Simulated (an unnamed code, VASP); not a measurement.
**Cross-check of KZnF3 between VASP and the unnamed code**

Wanted: the spread between two codes on one cell, functional and k mesh.

Method: plane waves, with VASP 6.6.1 beside it; elastic constants at LDA and zone-centre phonons at LDA, in the unnamed code.

## (1) The structure

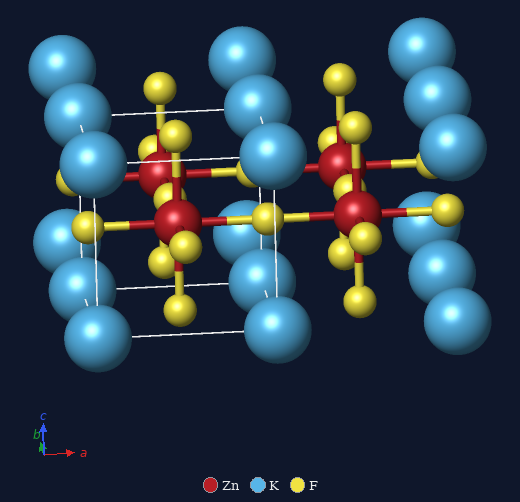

The cell as given, slightly off an axis (zinc red, potassium blue, fluorine yellow). 2×2×1 cells are drawn. Some periodic images of atoms are drawn too.

As a file:

```xyz
5
Lattice="3.9816 0.0000 0.0000 0.0000 3.9816 0.0000 0.0000 0.0000 3.9816" Properties=species:S:1:pos:R:3 pbc="T T T"
Zn    1.9908    1.9908    1.9908
K     0.0000    0.0000    0.0000
F     1.9908    0.0000    1.9908
F     0.0000    1.9908    1.9908
F     1.9908    1.9908    0.0000
```

## (2) VASP: elastic constants, LDA

Elastic constants are differences of stresses under small strains, so they test the stress and the mesh.

Lines of VASP's logs that name or quote its potential files are left out.

INCAR

```
SYSTEM = KZnF3
PREC = Accurate
ENCUT = 800
EDIFF = 1E-08
NELM = 100
ISMEAR = 0
SIGMA = 0.03
LREAL = .FALSE.
ALGO = Normal
GGA = CA
NBANDS = 27
LORBIT = 11
LWAVE = .FALSE.
LCHARG = .FALSE.
KPAR = 8
IBRION = 6
NFREE = 2
POTIM = 0.015
ISIF = 3
NSW = 1
```

POSCAR

```
KZnF3
1.0
    3.9816217813      0.0000000000      0.0000000000
    0.0000000000      3.9816217813      0.0000000000
    0.0000000000      0.0000000000      3.9816217813
Zn K F
1 1 3
Direct
    0.5000000000      0.5000000000      0.5000000000
    0.0000000000      0.0000000000      0.0000000000
    0.5000000000      0.0000000000      0.5000000000
    0.0000000000      0.5000000000      0.5000000000
    0.5000000000      0.5000000000      0.0000000000
```

KPOINTS

```
Automatic mesh
0
Gamma
6 6 6
0 0 0
```

PAW data sets: Zn, K_sv and F (LDA family, release 64).

Launch:

```sh
mpirun -np 8 vasp_std
```

Numbers of over 12 decimals in the logs are rounded to 6 here.

Output:

```text
[banner, memory and clock lines left out]
running    8 mpi-ranks, on    1 nodes
 distrk:  each k-point on    1 cores,    8 groups
 distr:  one band on    1 cores,    1 groups

 POSCAR found type information on POSCAR ZnK F
 POSCAR found :  3 types and       5 ions
|                                                                             |
|           W    W    AA    RRRRR   N    N  II  N    N   GGGG   !!!           |
|           W    W   A  A   R    R  NN   N  II  NN   N  G    G  !!!           |
|           W    W  A    A  R    R  N N  N  II  N N  N  G       !!!           |
|           W WW W  AAAAAA  RRRRR   N  N N  II  N  N N  G  GGG   !            |
|           WW  WW  A    A  R   R   N   NN  II  N   NN  G    G                |
|           W    W  A    A  R    R  N    N  II  N    N   GGGG   !!!           |
|                                                                             |
|     For optimal performance we recommend to set                             |
|       NCORE = 2 up to number-of-cores-per-socket                            |
|     NCORE specifies how many cores store one orbital (NPAR=cpu/NCORE).      |
|     This setting can greatly improve the performance of VASP for DFT.       |
|     The default, NCORE=1 might be grossly inefficient on modern             |
|     multi-core architectures or massively parallel machines. Do your        |
|     Unfortunately you need to use the default for GW and RPA                |
|     calculations (for HF NCORE is supported but not extensively tested      |
|     yet).                                                                   |
|                                                                             |

 LDA part: xc-table for (Slater(with rela. corr.)+CA(PZ))
 , standard interpolation
 POSCAR, INCAR and KPOINTS ok, starting setup
 FFT: planning ... GRIDC
 FFT: planning ... GRID_SOFT
 FFT: planning ... GRID
 WAVECAR not read
 entering main loop
       N       E                     dE             d eps       ncg     rms          rms(c)
DAV:   1     0.554407147367E+03    0.55441E+03   -0.28885E+04  1080   0.256E+03
DAV:   2     0.308442763758E+02   -0.52356E+03   -0.50315E+03  1200   0.578E+02
DAV:   3    -0.232891483889E+02   -0.54133E+02   -0.53681E+02  1230   0.185E+02
DAV:   4    -0.251038074948E+02   -0.18147E+01   -0.18056E+01  1637   0.314E+01
DAV:   5    -0.251375306618E+02   -0.33723E-01   -0.33688E-01  1504   0.363E+00    0.119E+01
DAV:   6    -0.231516124405E+02    0.19859E+01   -0.62494E+00  1625   0.368E+01    0.787E+00
DAV:   7    -0.231693051644E+02   -0.17693E-01   -0.12299E+00  1197   0.751E+00    0.494E+00
DAV:   8    -0.231568582657E+02    0.12447E-01   -0.46623E-01  1540   0.124E+01    0.152E+00
DAV:   9    -0.231271889588E+02    0.29669E-01   -0.72303E-02  1618   0.764E+00    0.571E-01
DAV:  10    -0.231236920159E+02    0.34969E-02   -0.57853E-02  1608   0.554E+00    0.203E-01
DAV:  11    -0.231237695539E+02   -0.77538E-04   -0.79832E-03  1205   0.858E-01    0.120E-01
DAV:  12    -0.231237151981E+02    0.54356E-04   -0.54301E-04  1405   0.177E-01    0.750E-02
DAV:  13    -0.231236156759E+02    0.99522E-04   -0.38705E-04  1613   0.694E-01    0.126E-02
DAV:  14    -0.231236250856E+02   -0.94097E-05   -0.12666E-04  1213   0.847E-02    0.119E-02
DAV:  15    -0.231236231774E+02    0.19082E-05   -0.72335E-06  1608   0.642E-02    0.625E-03
DAV:  16    -0.231236229050E+02    0.27242E-06   -0.16198E-06  1207   0.107E-02    0.341E-03
DAV:  17    -0.231236227825E+02    0.12250E-06   -0.24989E-07  1343   0.368E-03    0.146E-03
DAV:  18    -0.231236227504E+02    0.32053E-07   -0.10511E-07  1537   0.331E-03    0.312E-04
DAV:  19    -0.231236227500E+02    0.40473E-09   -0.79106E-09   718   0.118E-03
   1 F= -.23123623E+02 E0= -.23123623E+02  d E =-.582253E-30
[... from here on, the cycles between the ionic steps are left out ...]
  13 F= -.23122045E+02 E0= -.23122045E+02  d E =-.406434E-30
  14 F= -.23122561E+02 E0= -.23122561E+02  d E =-.528602E-30
  15 F= -.23122561E+02 E0= -.23122561E+02  d E =-.524867E-30
  16 F= -.23123418E+02 E0= -.23123418E+02  d E =-.545004E-30
  17 F= -.23123418E+02 E0= -.23123418E+02  d E =-.547577E-30
  18 F= -.23123417E+02 E0= -.23123417E+02  d E =-.498539E-30
  19 F= -.23123417E+02 E0= -.23123417E+02  d E =-.495634E-30
  20 F= -.23122179E+02 E0= -.23122179E+02  d E =-.793554E-30
 Finite differences progress:
  Degree of freedom:  10/ 10
  Displacement:        1/  2
  Total:              19/ 20
 bond charge predicted
       N       E                     dE             d eps       ncg     rms          rms(c)
DAV:   1    -0.231107875639E+02    0.11392E-01   -0.52441E+00  2163   0.150E+01    0.262E-01
DAV:   2    -0.231227238863E+02   -0.11936E-01   -0.12503E-01  2387   0.211E+00    0.153E-01
DAV:   3    -0.231223965644E+02    0.32732E-03   -0.81539E-04  2873   0.288E-01    0.986E-02
DAV:   4    -0.231221655873E+02    0.23098E-03   -0.68575E-04  2492   0.207E-01    0.163E-02
DAV:   5    -0.231221799364E+02   -0.14349E-04   -0.19255E-04  2437   0.805E-02    0.100E-02
DAV:   6    -0.231221799733E+02   -0.36884E-07   -0.35507E-06  3136   0.274E-02    0.685E-03
DAV:   7    -0.231221793345E+02    0.63879E-06   -0.10416E-06  2579   0.117E-02    0.146E-03
DAV:   8    -0.231221793419E+02   -0.74642E-08   -0.49427E-07  2410   0.517E-03    0.719E-04
DAV:   9    -0.231221793395E+02    0.24575E-08   -0.47832E-08  2533   0.179E-03
  21 F= -.23122179E+02 E0= -.23122179E+02  d E =-.783845E-30
 Finite differences progress:
  Degree of freedom:  10/ 10
  Displacement:        2/  2
  Total:              20/ 20
```

From OUTCAR (step 2):

```text
ion  position               nearest neighbor table
   1  0.500  0.500  0.500-   3 1.99   4 1.99   5 1.99   5 1.99   3 1.99   4 1.99
   2  0.000  0.000  0.000-   3 2.82   4 2.82   5 2.82   3 2.82   4 2.82   4 2.82   5 2.82   4 2.82
                             3 2.82   5 2.82   3 2.82   5 2.82
   3  0.500  0.000  0.500-   1 1.99   1 1.99   2 2.82   2 2.82   2 2.82   2 2.82
   4  0.000  0.500  0.500-   1 1.99   1 1.99   2 2.82   2 2.82   2 2.82   2 2.82
   5  0.500  0.500  0.000-   1 1.99   1 1.99   2 2.82   2 2.82   2 2.82   2 2.82

  LATTYP: Found a simple cubic cell.
 ALAT       =     3.9816217813

 Subroutine GETGRP returns: Found 48 space group operations
 (whereof 48 operations were pure point group operations)

The static configuration has the point symmetry O_h .

 Found     20 irreducible k-points:

   k-points           NKPTS =     20   k-points in BZ     NKDIM =     20   number of bands    NBANDS=     27

   dimension x,y,z NGX =    40 NGY =   40 NGZ =   40
   dimension x,y,z NGXF=    80 NGYF=   80 NGZF=   80

   ENCUT  =  800.0 eV  58.80 Ry    7.67 a.u.   9.18  9.18  9.18*2*pi/ulx,y,z

   NELECT =      42.0000    total number of electrons

 k-points in reciprocal lattice and weights: Automatic mesh
   0.00000000  0.00000000  0.00000000       0.005
   0.16666667  0.00000000  0.00000000       0.028
   0.33333333  0.00000000  0.00000000       0.028
   0.50000000  0.00000000  0.00000000       0.014
   0.16666667  0.16666667  0.00000000       0.056
   0.33333333  0.16666667  0.00000000       0.111
   0.50000000  0.16666667  0.00000000       0.056
   0.33333333  0.33333333  0.00000000       0.056
   0.50000000  0.33333333  0.00000000       0.056
[...]
0.50000000  0.50000000  0.33333333       0.028
   0.50000000  0.50000000  0.50000000       0.005

 average (electrostatic) potential at core
       1 -37.6591       2 -34.2807       3 -78.0059       4 -78.0054       5 -78.0054

 E-fermi :  -0.4224

 k-point     1 :       0.0000    0.0000    0.0000
  band No.  band energies     occupation
    ...
     17      -3.0176      2.00000
     18      -3.0176      2.00000
     19      -2.7644      2.00000
     20      -2.7644      2.00000
     21      -2.7639      2.00000
     22       3.0756      0.00000
     23       7.5831      0.00000
     24       7.5831      0.00000
     25       8.5279      0.00000
     26      10.1262      0.00000
    ...

 k-point     2 :       0.1667    0.0000    0.0000
  band No.  band energies     occupation
    ...
     17      -2.9687      2.00000
     18      -2.9684      2.00000
     19      -2.7388      2.00000
     20      -2.7324      2.00000
     21      -2.6981      2.00000
     22       3.6383      0.00000
     23       7.8323      0.00000
     24       7.8354      0.00000
     25       8.8165      0.00000
     26      10.1658      0.00000
    ...

 k-point     3 :       0.3333    0.0000    0.0000
  band No.  band energies     occupation
    ...
     17      -2.9631      2.00000
     18      -2.9622      2.00000
     19      -2.6108      2.00000
     20      -2.6100      2.00000
     21      -2.4434      2.00000
     22       4.9708      0.00000
     23       7.8941      0.00000
     24       8.3595      0.00000
     25       9.9096      0.00000
     26      10.2342      0.00000
    ...

 Eigenvectors and eigenvalues of the dynamical matrix
 ----------------------------------------------------

   1 f  =   13.967778 THz    87.762139 2PiTHz  465.914932 cm-1    57.766063 meV
             X         Y         Z           dx          dy          dz
      1.990811  1.990811  1.990811     0.000000   -0.000000   -0.341515
      0.000000  0.000000  0.000000    -0.000000    0.000000    0.001556
      1.990811  0.000000  1.990811     0.000000    0.000000   -0.143324
      0.000000  1.990811  1.990811    -0.000000   -0.000000   -0.143324
      1.990811  1.990811  0.000000     0.000000   -0.000000    0.917759

   2 f  =   13.967778 THz    87.762139 2PiTHz  465.914932 cm-1    57.766063 meV
             X         Y         Z           dx          dy          dz
      1.990811  1.990811  1.990811    -0.072997    0.333622   -0.000000
      0.000000  0.000000  0.000000     0.000333   -0.001520   -0.000000
      1.990811  0.000000  1.990811    -0.030635   -0.896549   -0.000000
      0.000000  1.990811  1.990811     0.196165    0.140012    0.000000
      1.990811  1.990811  0.000000    -0.030635    0.140012    0.000000

   3 f  =   13.967778 THz    87.762139 2PiTHz  465.914932 cm-1    57.766063 meV
             X         Y         Z           dx          dy          dz
      1.990811  1.990811  1.990811     0.333622    0.072997    0.000000
      0.000000  0.000000  0.000000    -0.001520   -0.000333   -0.000000
      1.990811  0.000000  1.990811     0.140012   -0.196165    0.000000
      0.000000  1.990811  1.990811    -0.896549    0.030635   -0.000000
      1.990811  1.990811  0.000000     0.140012    0.030635    0.000000

   4 f  =    5.420505 THz    34.058036 2PiTHz  180.808575 cm-1    22.417396 meV
             X         Y         Z           dx          dy          dz
      1.990811  1.990811  1.990811    -0.043130    0.046441   -0.604495
      0.000000  0.000000  0.000000     0.003062   -0.003297    0.042916
      1.990811  0.000000  1.990811     0.039701    0.003935    0.556438
      0.000000  1.990811  1.990811    -0.003655   -0.042749    0.556438
      1.990811  1.990811  0.000000     0.039701   -0.042749   -0.051221

   5 f  =    5.420505 THz    34.058036 2PiTHz  180.808575 cm-1    22.417396 meV
             X         Y         Z           dx          dy          dz
      1.990811  1.990811  1.990811     0.545168    0.268120   -0.018298
      0.000000  0.000000  0.000000    -0.038704   -0.019035    0.001299
      1.990811  0.000000  1.990811    -0.501827    0.022719    0.016844
      0.000000  1.990811  1.990811     0.046194   -0.246805    0.016844
      1.990811  1.990811  0.000000    -0.501827   -0.246805   -0.001550

   6 f  =    5.420505 THz    34.058036 2PiTHz  180.808575 cm-1    22.417396 meV
             X         Y         Z           dx          dy          dz
      1.990811  1.990811  1.990811    -0.265260    0.543495    0.060681
      0.000000  0.000000  0.000000     0.018832   -0.038585   -0.004308
      1.990811  0.000000  1.990811     0.244172    0.046052   -0.055856
      0.000000  1.990811  1.990811    -0.022476   -0.500287   -0.055856
      1.990811  1.990811  0.000000     0.244172   -0.500287    0.005142

   7 f  =    4.346797 THz    27.311730 2PiTHz  144.993535 cm-1    17.976899 meV
             X         Y         Z           dx          dy          dz
      1.990811  1.990811  1.990811    -0.000000   -0.000000   -0.000000
      0.000000  0.000000  0.000000     0.000000   -0.000000   -0.000000
      1.990811  0.000000  1.990811     0.655884   -0.000000   -0.229749
      0.000000  1.990811  1.990811    -0.000000    0.130507    0.229749
      1.990811  1.990811  0.000000    -0.655884   -0.130507    0.000000

   8 f  =    4.346797 THz    27.311730 2PiTHz  144.993535 cm-1    17.976899 meV
             X         Y         Z           dx          dy          dz
      1.990811  1.990811  1.990811     0.000000   -0.000000    0.000000
      0.000000  0.000000  0.000000    -0.000000    0.000000    0.000000
      1.990811  0.000000  1.990811    -0.079513   -0.000000    0.161447
      0.000000  1.990811  1.990811     0.000000    0.683822   -0.161447
      1.990811  1.990811  0.000000     0.079513   -0.683822   -0.000000

   9 f  =    4.346797 THz    27.311730 2PiTHz  144.993535 cm-1    17.976899 meV
             X         Y         Z           dx          dy          dz
      1.990811  1.990811  1.990811    -0.000000    0.000000   -0.000000
      0.000000  0.000000  0.000000     0.000000   -0.000000    0.000000
      1.990811  0.000000  1.990811    -0.251981    0.000000   -0.648961
      0.000000  1.990811  1.990811     0.000000    0.123917    0.648961
      1.990811  1.990811  0.000000     0.251981   -0.123917   -0.000000

  10 f  =    3.868712 THz    24.307833 2PiTHz  129.046337 cm-1    15.999699 meV
             X         Y         Z           dx          dy          dz
      1.990811  1.990811  1.990811    -0.286355    0.167182    0.002043
      0.000000  0.000000  0.000000     0.749488   -0.437573   -0.005346
      1.990811  0.000000  1.990811    -0.192171    0.097996    0.001371
      0.000000  1.990811  1.990811    -0.167850    0.112195    0.001371
      1.990811  1.990811  0.000000    -0.192171    0.112195    0.001197

  11 f  =    3.868712 THz    24.307833 2PiTHz  129.046337 cm-1    15.999699 meV
             X         Y         Z           dx          dy          dz
      1.990811  1.990811  1.990811    -0.167186   -0.286360   -0.000059
      0.000000  0.000000  0.000000     0.437582    0.749501    0.000156
      1.990811  0.000000  1.990811    -0.112197   -0.167853   -0.000040
      0.000000  1.990811  1.990811    -0.097998   -0.192175   -0.000040
      1.990811  1.990811  0.000000    -0.112197   -0.192175   -0.000035

  12 f  =    3.868712 THz    24.307833 2PiTHz  129.046337 cm-1    15.999699 meV
             X         Y         Z           dx          dy          dz
      1.990811  1.990811  1.990811    -0.001734    0.001081   -0.331585
      0.000000  0.000000  0.000000     0.004539   -0.002830    0.867872
      1.990811  0.000000  1.990811    -0.001164    0.000634   -0.222525
      0.000000  1.990811  1.990811    -0.001016    0.000726   -0.222525
      1.990811  1.990811  0.000000    -0.001164    0.000726   -0.194363

  13 f/i=    0.013147 THz     0.082604 2PiTHz    0.438532 cm-1     0.054371 meV
             X         Y         Z           dx          dy          dz
      1.990811  1.990811  1.990811    -0.634434   -0.038035   -0.005510
      0.000000  0.000000  0.000000    -0.493974   -0.029614   -0.004290
      1.990811  0.000000  1.990811    -0.341298   -0.020494   -0.002964
      0.000000  1.990811  1.990811    -0.341846   -0.020461   -0.002964
      1.990811  1.990811  0.000000    -0.341298   -0.020461   -0.002969

  14 f/i=    0.013147 THz     0.082604 2PiTHz    0.438532 cm-1     0.054371 meV
             X         Y         Z           dx          dy          dz
      1.990811  1.990811  1.990811    -0.007048    0.025559    0.635043
      0.000000  0.000000  0.000000    -0.005487    0.019901    0.494449
      1.990811  0.000000  1.990811    -0.003791    0.013772    0.341626
      0.000000  1.990811  1.990811    -0.003797    0.013750    0.341626
      1.990811  1.990811  0.000000    -0.003791    0.013750    0.342175

  15 f/i=    0.013147 THz     0.082604 2PiTHz    0.438532 cm-1     0.054371 meV
             X         Y         Z           dx          dy          dz
      1.990811  1.990811  1.990811     0.037780   -0.633943    0.025934
      0.000000  0.000000  0.000000     0.029416   -0.493592    0.020193
      1.990811  0.000000  1.990811     0.020324   -0.341581    0.013952
      0.000000  1.990811  1.990811     0.020357   -0.341034    0.013952
      1.990811  1.990811  0.000000     0.020324   -0.341034    0.013974

 ELASTIC MODULI CONTR FROM IONIC RELAXATION (kBar)
 Direction    XX          YY          ZZ          XY          YZ          ZX
 --------------------------------------------------------------------------------
 XX           0.0000      0.0000      0.0000      0.0000      0.0000      0.0000
 YY           0.0000      0.0000      0.0000      0.0000      0.0000      0.0000
 ZZ           0.0000      0.0000      0.0000      0.0000      0.0000      0.0000
 XY           0.0000      0.0000      0.0000      0.0000      0.0000      0.0000
 YZ           0.0000      0.0000      0.0000      0.0000      0.0000      0.0000
 ZX           0.0000      0.0000      0.0000      0.0000      0.0000      0.0000
 --------------------------------------------------------------------------------

 TOTAL ELASTIC MODULI (kBar)
 Direction    XX          YY          ZZ          XY          YZ          ZX
 --------------------------------------------------------------------------------
 XX        1684.8409    620.8238    620.8238     -0.0000      0.0000     -0.0000
 YY         620.8238   1684.8409    620.8238     -0.0000      0.0000     -0.0000
 ZZ         620.8238    620.8238   1684.8409      0.0000      0.0000     -0.0000
 XY          -0.0000     -0.0000      0.0000    356.3324      0.0000      0.0000
 YZ           0.0000      0.0000      0.0000      0.0000    356.3324      0.0000
 ZX          -0.0000     -0.0000     -0.0000      0.0000      0.0000    356.3324
 --------------------------------------------------------------------------------

 total charge
# of ion       s       p       d       tot
------------------------------------------
    1        0.369   0.427   9.980  10.776
    2        1.953   5.570   0.028   7.551
    3        1.720   4.355   0.000   6.075
    4        1.720   4.355   0.000   6.075
    5        1.720   4.355   0.000   6.075
--------------------------------------------------
tot          7.483  19.061  10.008  36.552

[... 3 further parts left out ...]
```

CONTCAR:

```
KZnF3
   1.00000000000000
     3.9816217812999999    0.0000000000000000    0.0000000000000000
     0.0000000000000000    3.9816217812999999    0.0000000000000000
     0.0000000000000000    0.0000000000000000    3.9816217812999999
  Zn              K               F
     1     1     3
Direct
     0.5000000000000000    0.5000000000000000    0.5000000000000000
     0.0000000000000000    0.0000000000000000    0.0000000000000000
     0.4999999999999999   -0.0037673091076728    0.4999999999999999
     0.0000000000000000    0.5000000000000000    0.5000000000000000
     0.5000000000000000    0.5000000000000000    0.0000000000000000
```

[end of part 1 of 2]

[Lines on the potential files, build, host, timing and source positions are cut from VASP's logs without a mark.]

[Logs are printed without paths, hosts, clocks, repeated set-up lines and the standing remarks that a program may print on its own settings, such as how far it seeks lower states.]

[Hosts, paths, dates, database ids (printed as entryN), source tags and the programs' standing remarks are cut or masked in the printed files.]
